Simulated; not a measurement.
# Atoms in Ba₃SiO

Ba₃SiO in the orthorhombic space group Pnma, with a = 7.526 Å, b = 10.594 Å and c = 7.423 Å. Cell and atoms were relaxed with PBEsol.

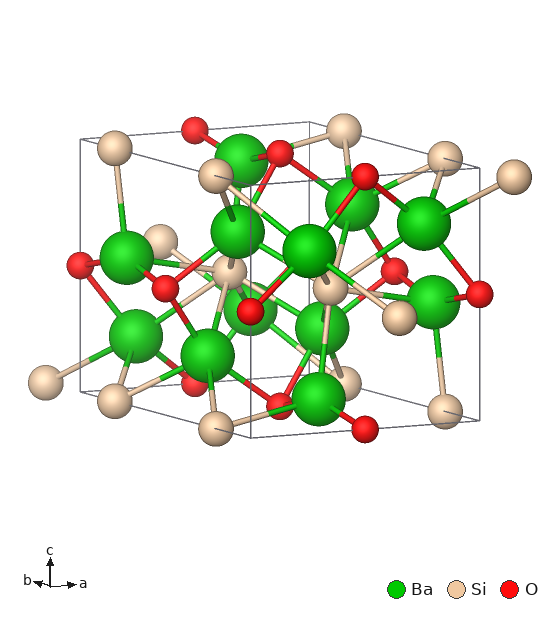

Thin lines mark the conventional cell. Atoms beyond the cell are drawn where they complete the neighbours of those inside.

Of the 12 Ba atoms in the cell, 4 have two O and two Si neighbours, two at 2.71 Å and two at 3.26–3.43 Å. The other 8 have three Si and two O neighbours, two at 2.70 Å and three at 3.27–3.74 Å, at the corners of a distorted square pyramid. Each Si is bound to eight Ba. Each O is bound to six Ba. The bonds link all atoms into one three-dimensional net.

With 4 formula units in a cell of 591.8 Å³ the density is 5.12 g/cm³.

Measured cost: 1.7 min on 4 threads of Arm Neoverse V2, shared host (cell relaxation, PBEsol, Ba3SiO, 20 atoms, k-mesh 4×3×4, cutoff 420 eV).
